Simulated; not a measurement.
# Charge state 0 of O_i (void) in C (Fd-3m), part 2 of 2

How does the lattice of C (Fd-3m) respond to O_i (void) at charge 0, and which states lie at the filling edge? The model is a cell of 128 host atoms with 1 O put in.

Plane-wave PAW DFT, PBEsol; relaxation and single points of a defect supercell.

So far. Step 2 (Geometry, PBEsol): Among the atoms that came to bonding distance: C30–O129 1.27 Å (from 1.78).

## (3) Single point

Level of this step: plane-wave PAW DFT, PBEsol; single point of a neutral defect supercell on the structure relaxed with PBEsol; PAW set soft_1.

The relaxed structure is kept and the sampling changed to a 2×2×2 shifted mesh. This run also reports how far each state near the gap is spread.

The sampling is now a 2×2×2 shifted mesh.

Input file q0.point/input.yaml:

```yaml
crystal:
  checkpoint: "../q0.relax.run"
  host: checkpoint
basis:
  ecutwfc: 420
  xc_grid: 2
hamiltonian:
  xc: pbesol
  pseudopotentials: { kind: paw, paw: { folder: soft_1 }, xc_functional: pbe }
kpoints:
  mp_grid: { grid: [2, 2, 2], shift: [0.5, 0.5, 0.5] }
scf:
  occupations: { method: fermi_dirac, width: 0.01 }
  max_iter: 100
output:
  forces: true
  eigenvalues: true
  charged_corrections:
    epsilon: 5.87
    static_epsilon: 5.87
    defect_position: [0.1875, 0.6875, 0.6875]
  eigenstates: { localisation: true }
  populations: true
  band_densities: [{ bands: [v1, v1] }, { bands: [c1, c1] }]
  write_density: true
  write_potential: true
  volumetric_format: npy
checkpoint:
  read: "../q0.relax.run"
  write: "../q0.point.run"
  compress: false
  write_wavefunctions: false
  write_every: 100000
```

The run is started by

```
> dft run input.yaml --threads 4 --pin off --max-ram 7536MiB --backend cpu --events-out ev --progress --plain --runs-dir out
```

Numbers of over 12 decimals in the logs are rounded to 6 here.

The program printed:

```text
[...]
crystal.checkpoint: the structure is that of <dir>, a `relax` run, at its step 25: its result, under pbesol at a charge of 0 e; 129 atoms read, 0 with a starting moment; crystal.structure_sha256 for this input is
[...]
Crystal: 129 atoms, lattice volume = 718.100 Å³
Basis set: ecut = 420 eV, 14163 PW (Γ), exchange–correlation on 144×144×144 points (8 copies of the dense FFT grid, shifted against one another)
Bands: 388, of which v1, the nominal top of the filled ones, is band 259 counted from 1 (258 counted from 0)
Symmetry: 1 space group operations
[...]
k-points: 4 of 8 (time reversal used)
[...]
iter 1 solved again at ethr=4.47e-6 eV; its pass at ethr=3.10e-3 eV (dr2=2.32e-2 eV) is discarded
[...]
SCF iter   6: F=-32124.671397 eV  HF=-32124.671397 eV  |F-HF|=2.48e-9  |Δ(HF+E_count)|=   2.99e-7  Δρ=1.83e-6  dr2=1.65e-8  ethr=1.93e-11  ⟨swp⟩=14.2  Hψ=10449  notcnv=0
SCF 1 converged in 6 iterations: F = -32124.671397 eV  dr2 = 1.65e-8
[...]
SCF converged after 6 iterations
Free energy (F): -32124.671397 eV
[...]
Internal energy: -32124.671397 eV  (E = F + TS)
E sigma→0 (E₀):  -32124.671397 eV
Fermi energy:    15.646086 eV
[...]
--- Forces (eV/Å), atoms counted from 1 ---
  atom   1  C      0.03234162     0.03468252     0.04852431
  atom   2  C     -0.04455731    -0.03500342    -0.05247258
  [... 21 atoms left out ...]
  atom  24  C      0.08478918     0.02697817    -0.11538846
  [... 6 atoms left out ...]
  atom  31  C     -0.09125431    -0.05973713     0.08264360
  atom  32  C     -0.01507553    -0.02437928    -0.07687966
  [... 21 atoms left out ...]
  atom  54  C     -0.05322846     0.00995020    -0.01348369
  atom  55  C     -0.00764609     0.05144527     0.01527202
  atom  56  C     -0.03643214    -0.03094938    -0.03662012
  [... 4 atoms left out ...]
  atom  61  C     -0.02798026    -0.08473163     0.11605204
  atom  62  C     -0.05090370    -0.04467370    -0.03159245
  atom  63  C      0.01965594     0.02867013     0.05902266
  [... 65 atoms left out ...]
  atom 129  O      0.02763850    -0.02709048     0.00310174
  max |Σ_I F_I| component: 1.09e-5 eV/Å
--- Band table (eV) ---
[...]
[... further k-points left out ...]
--- Löwdin populations: 129 sites ---
  site symbol       q [e]
     0      C      3.9886
     1      C      3.9840
  [... 21 atoms left out ...]
    23      C      3.9508
  [... 6 atoms left out ...]
    30      C      3.8119
    31      C      3.9908
  [... 21 atoms left out ...]
    53      C      3.9795
    54      C      3.9795
    55      C      3.9846
  [... 4 atoms left out ...]
    60      C      3.9508
    61      C      3.9872
    62      C      3.9896
  [... 65 atoms left out ...]
   128      O      6.2530
  spilling = 0.003413 (of n_electrons = 518.000000)
--- Band densities, each state counted as filled ---
  window                                       electrons  max residual (eV)  cut levels
  bands: [v1, v1]                               2.000000             2.1e-9           0
  bands: [c1, c1]                               2.000000             4.6e-4           0
```

Wall time 2.1 min (4 threads of Arm Neoverse V1, shared host); peak memory 4.8 GiB.

Under PBEsol at a 2×2×2 shifted mesh the largest force component on this structure is 0.12 eV/Å, so it isn't at rest in these settings.

From eigenstates.tsv, first k-point; energies on the run's zero. The participation number counts the atoms that a state is spread over, of 129; bands count from 0.

```tsv
spin	band	energy (eV)	occupation	participation	largest share on	share
both	253	12.354	2.00	124.1	C41	0.01
both	254	12.397	2.00	125.0	C29	0.01
both	255	12.724	2.00	15.7	O129	0.23
both	256	13.003	2.00	30.0	O129	0.16
both	257	13.349	2.00	125.8	C45	0.01
both	258	13.406	2.00	127.9	C29	0.01
both	259	18.006	0.00	97.6	C31	0.03
both	260	18.081	0.00	122.8	C54	0.01
both	261	18.134	0.00	123.7	C24	0.01
both	262	18.178	0.00	109.3	C35	0.01
both	263	18.266	0.00	116.7	C20	0.01
```

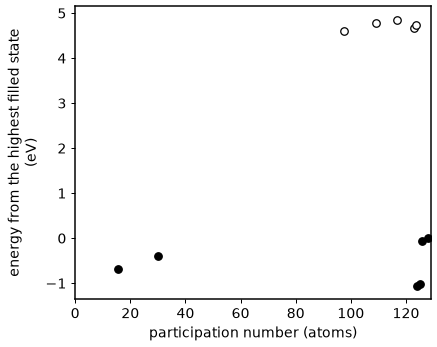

States next to the filling edge at the first k-point: energy against spread. Filled marks are occupied, open marks empty.

Under PBEsol at the first k-point of a 2×2×2 shifted mesh, the highest filled state is spread over 128 of 129 atoms, and the lowest empty one, 4.60 eV above it, is spread over 98 of 129 atoms.

Löwdin populations of the atoms near the centre, and their excess over far atoms of the same element, which can also hold differences between inequivalent host sites (the log counts sites from 0):

```tsv
atom	distance from the centre (Å)	electrons	excess
O129	1.09	6.253	-
C63	1.52	3.990	0.003
C55	1.54	3.979	-0.007
C31	1.72	3.812	-0.175
C61	1.74	3.951	-0.036
C62	1.78	3.987	0.000
C56	1.78	3.985	-0.002
C54	1.78	3.979	-0.007
```

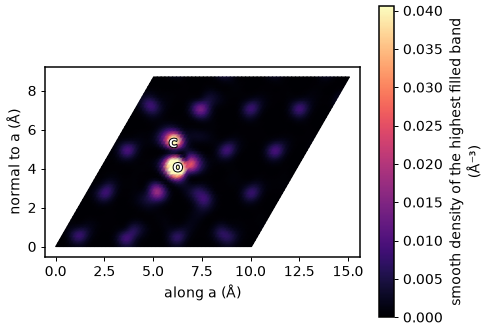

Smooth density of the highest filled band in the ac plane at fractional y = 0.688, through the centre, with atoms of C and O within 0.45 Å of it.

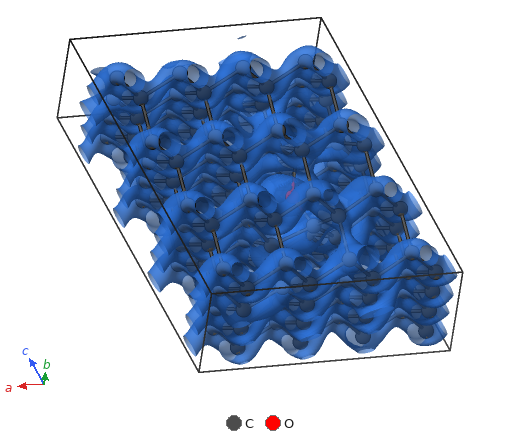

Surface of smooth density of the highest filled band = 0.004 Å⁻³, which holds about 70 % of the integral of its size.

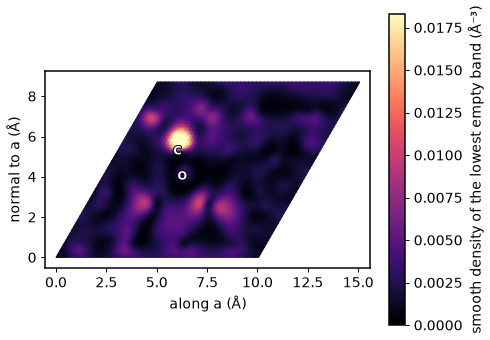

Smooth density of the lowest empty band in the ac plane at fractional y = 0.688, through the centre, with atoms of C and O within 0.45 Å of it.

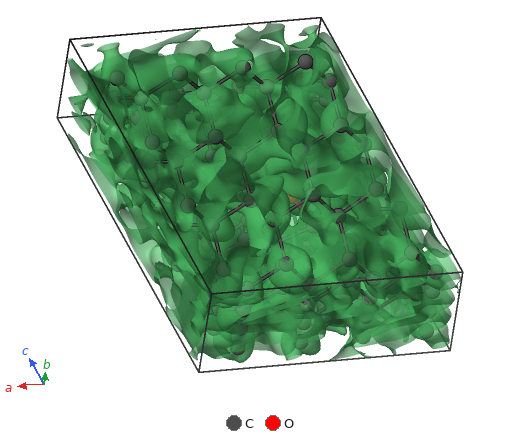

Surface of smooth density of the lowest empty band = 0.0025 Å⁻³, which holds about 70 % of the integral of its size.

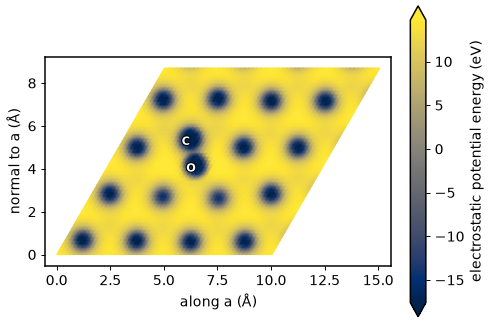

Electrostatic potential energy in the ac plane at fractional y = 0.688, through the centre, with atoms of C and O within 0.45 Å of it. With pseudopotentials it is smooth inside the atoms' cores, unlike the true potential.

## (4) Outcome

```yaml
charge: 0
total_moment: none, the run has no spin polarisation
energy_gained_in_the_first_finished_relaxation_of_this_state_as_set_up: 21.38 eV, from the start as set up
largest_displacement_from_the_places_given_at_the_start: 1.09 Å
neighbours_of_o129: C 1.27, C 1.27, C 1.87, C 1.87, C 2.11, C 2.11 Å
highest_filled_state_at_the_first_k_point: spread over 128 of 129 atoms
lowest_empty_state_at_the_first_k_point: 4.60 eV above it, spread over 98 of 129 atoms
```

In words: At charge 0 the cell relaxes by 21.38 eV from its start (a figure that depends in part on that start) in its first finished relaxation; after the last one (PBEsol) atoms stand up to 1.09 Å from the places given at the start; at the first k-point the highest filled state is spread over 128 of 129 atoms and the lowest empty one lies 4.60 eV above it. place-levels (PBEsol) holds charge 0 at 0 μB, and puts (0/−1) at 4.07 eV (with band filling) above the valence top, with a gap of 4.02 eV. The energy fell by 21.379 eV from the randomly displaced start; against the sites as typed, O129 ends farthest off, by 1.09 Å, once the mean shift is taken out. O129 ends 1.09 Å from where it was put, so the defect's name tells the start alone. What this leaves open: PBEsol makes the gap too small and tends to spread out bound carriers; force components of up to 0.12 eV/Å remain in a run at the final settings.

[Logs are printed without paths, hosts, clocks, repeated set-up lines and the standing remarks that a program may print on its own settings, such as how far it seeks lower states.]

[Hosts, paths, dates, database ids (printed as entryN), source tags and the programs' standing remarks are cut or masked in the printed files.]

[A defect's name tells the site on which it was built; relaxed atoms can leave that site.]

[For some hosts the program warned that the k-mesh of the response run may be too coarse for force constants and the static dielectric constant; such warnings are not shown here.]
